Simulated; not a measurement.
# Relaxation around an O vacancy in KSbO₃

An O vacancy in KSbO₃, a crystal with space group R3̄: charge state +2, in a supercell of 39 atoms. The atoms were relaxed with LDA.

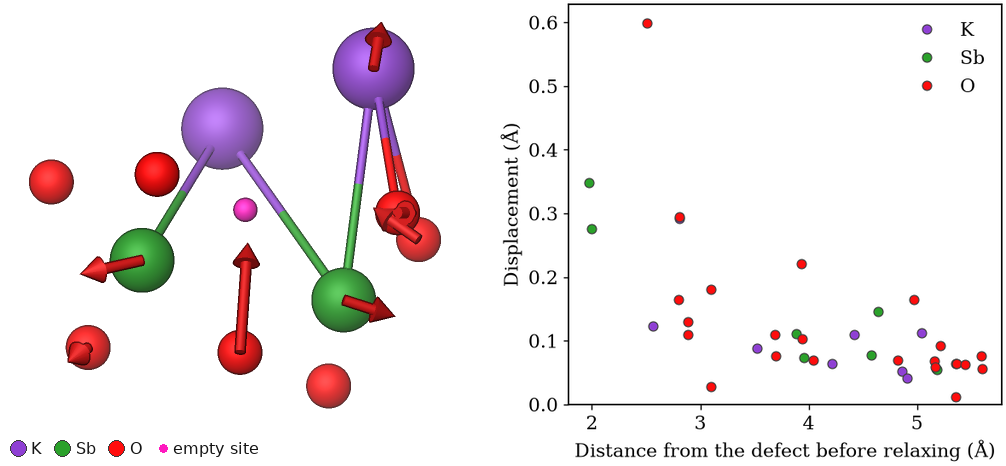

Left: the surroundings of the defect before relaxing, with arrows 3 times as long as the displacements. Right: how far each atom moves.

The nearest neighbours of the empty site are two Sb. Their distance from it grows from 1.98 to 2.27 Å on average. One O from farther out comes as near as that, 1.91 Å away. The largest displacement is 0.60 Å; beyond 3.3 Å, half the shortest distance between a defect and its periodic image, no atom moves by more than 0.23 Å.

Cost of the run (relaxation of atoms, LDA, K8Sb8O23, 39 atoms, charge +2, k-mesh 1×1×1, cutoff 420 eV): 70 s of wall time on 2 threads of Arm Neoverse V2, shared host.
